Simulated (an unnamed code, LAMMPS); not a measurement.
## Amorphous Zn20Hg10Se19S11 (60 atoms): a reference run and its variants

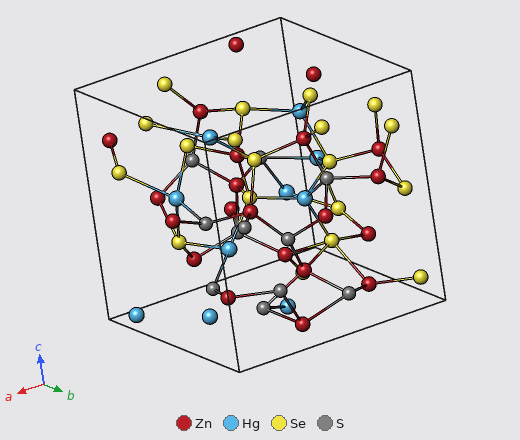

The cell (zinc red, mercury blue, selenium yellow, sulfur grey). Bonds to atoms that aren't drawn are left out. Some periodic images of atoms are drawn too.

Density of this cell: 6.05 g/cm³. The cell holds 60 atoms: 20 Zn, 10 Hg, 19 Se and 11 S. Its edges and angles: a = 11.236 Å, b = 11.236 Å, c = 11.236 Å, α = 90.0°, β = 90.0°, γ = 90.0°. 60 atoms (20 Zn, 10 Hg, 19 Se, 11 S) placed at random at 6.05 g/cm³, melted at 2500 K for 10 ps at fixed volume with the Stillinger-Weber II-VI potential (Zhou et al., Phys. Rev. B 88, 085309 (2013)). Quenched from 2500 K to 500 K at 100 K/ps and fixed volume, held 5 ps.

Geometry: as built.

Reference run: Kohn-Sham DFT, PBE, PAW (set soft_2, large core), plane waves (unnamed code), cutoff 420 eV, Γ point, fermi-dirac smearing of 0.025 eV.

* r.m.s. force component: 0.5095 eV/Å
* pressure: 0.5629 GPa
* spacing of highest filled and lowest empty level: 0.0421 eV
* SCF cycles: 20
* time: 34 s on 4 threads of Arm Neoverse V2, shared host

**Question.** The same geometry is run again with each of these changes. How far do the results move, and how long does each run take?
- functional r2SCAN (small core, 500 eV)
- dispersion D3(BJ)
- cutoff 500 eV
- small-core PAW
- k-mesh 2×2×2
- cutoff 350 eV
- hamiltonian.xc = "pbesol", scf.occupations.method = "tetrahedron" and scf.occupations.width removed

Each row is set against the plane-wave reference (Kohn-Sham DFT, PBE, PAW (set soft_2, large core), plane waves; r.m.s. force component 0.510 eV/Å). Energies are set beside the reference only for runs with its functional, potentials and electron count. The program adds a Pulay correction for the finite basis to its stress, so pressure follows the cutoff otherwise than in a code without one. Times are for 4 threads of Arm Neoverse V2, shared host. The reference's time includes ELF and grids, which some other runs skip.

| run | Δ force, r.m.s. (meV/Å) | share of r.m.s. force (%) | Δ energy (meV/atom) | Δ pressure (GPa) | cycles | time | host memory (GiB) |
| --- | --- | --- | --- | --- | --- | --- | --- |
| reference | - | - | - | - | 20 | 34 s | 1.8 |
| functional r2SCAN (small core, 500 eV) | 91.9 | 18.0 | - | -1.83 | 17 | 91 s | 4.7 |
| dispersion D3(BJ) | 7.12 | 1.40 | - | -2.30 | 20 | 29 s | 1.8 |
| cutoff 500 eV | 0.327 | 0.0642 | -1.19 | -0.0062 | 20 | 38 s | 2.2 |
| small-core PAW | 1.46 | 0.286 | - | 0.0021 | 16 | 34 s | 2.3 |
| k-mesh 2×2×2 | 82.7 | 16.2 | 0.298 | -0.1 | 17 | 3.6 min | 6.3 |
| cutoff 350 eV | 2.41 | 0.472 | 4.41 | 0.0382 | 19 | 22 s | 1.4 |
| hamiltonian.xc = "pbesol", scf.occupations.method = "tetrahedron" and scf.occupations.width removed | 59.8 | 11.7 | - | -3.22 | 24 | 28 s | 1.7 |

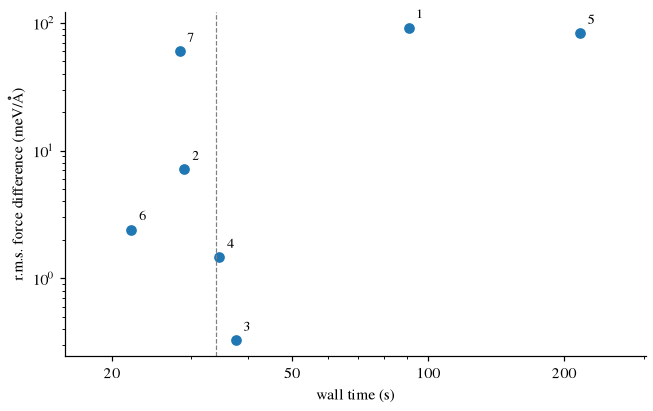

Force difference from the reference against wall time; the dashed line marks the reference's time. Points: 1 functional r2SCAN (small core, 500 eV); 2 dispersion D3(BJ); 3 cutoff 500 eV; 4 small-core PAW; 5 k-mesh 2×2×2; 6 cutoff 350 eV; 7 hamiltonian.xc = "pbesol", scf.occupations.method = "tetrahedron" and scf.occupations.width removed.

Among the changes of functional, dispersion, potentials or spin set against this reference that can be judged, dispersion D3(BJ) moves the forces most, by 7.1 meV/Å r.m.s. (1.4 %). Left aside, for changing more than the model or being in doubt: functional r2SCAN (small core, 500 eV) (92 meV/Å) and hamiltonian.xc = "pbesol", scf.occupations.method = "tetrahedron" and scf.occupations.width removed (60 meV/Å). Among numerical settings the force difference runs from 0.33 meV/Å (cutoff 500 eV) to 83 meV/Å (k-mesh 2×2×2). The tighter setting k-mesh 2×2×2 moves forces by 16 %, so the reference isn't converged in that respect. 

[Hosts, paths, dates, database ids (printed as entryN), source tags and the programs' standing remarks are cut or masked in the printed files.]
